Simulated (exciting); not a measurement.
# The O K edge of SrO: the core exciton

SrO (space group P6₃mc, No. 186), with a = 4.275 Å and c = 5.156 Å. The absorbing O atom has five Sr at 2.47 to 2.58 Å as nearest neighbours. The all-electron program exciting solved the Bethe–Salpeter equation for the O K edge on LDA bands, with 39 empty bands on 3 × 3 × 3 k-points and a Lorentzian half width of 0.45 eV. The curves differ in how much of the interaction between the excited electron and the core hole they keep.

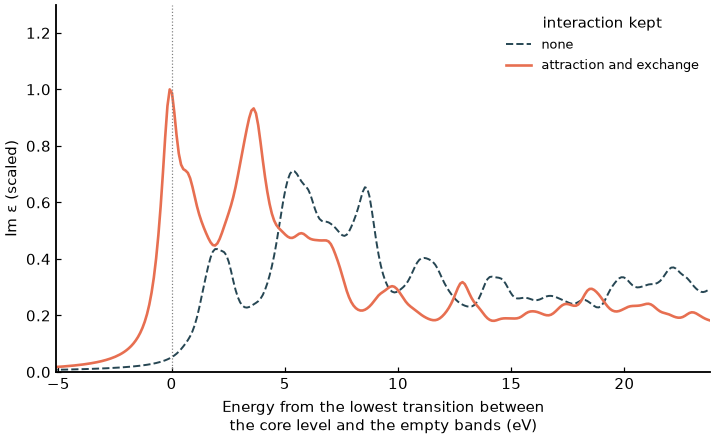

In the range drawn the curve without any interaction is highest at 5.4 eV, the one with the full interaction at 0.0 eV. Of the absorption drawn, the part below 3 eV rises from 10 to 30 %: the attraction between the electron and the hole moves weight down. The first bright line lies 0.5 eV below the plot's zero: there the electron is bound to the core hole, though the broadening merges the line with its neighbours. On 27 k-points such energies aren't converged. Fine structure above the first lines is partly a ripple of the mesh. Absolute edge energies aren't given, since Kohn–Sham levels miss them by far. SrO normally takes another structure (Fm3̄m).

Unless a measurement is named, the values are calculated.

Measured cost of this study's runs, whether or not they are used above (exciting, LDA, LAPW, SrO, 4 atoms), on shared hosts:

| run | k-mesh | empty bands | hardware | runs | wall time |
| --- | --- | --- | --- | --- | --- |
| SCF | 4×4×3 | – | 4 MPI ranks of Intel Xeon 6975P-C (Granite Rapids) | 2 | 20 to 21 s each |
| core-level BSE | 3×3×3 | 39 | 4 MPI ranks of Intel Xeon 6975P-C (Granite Rapids) | 1 | 6 min |
| independent-particle core spectrum, from stored matrix elements | 3×3×3 | 39 | 4 threads of Intel Xeon 6975P-C (Granite Rapids) | 1 | 1.5 s |

Each time is that of one step. Some steps read the files of earlier runs, which need not all be listed here.
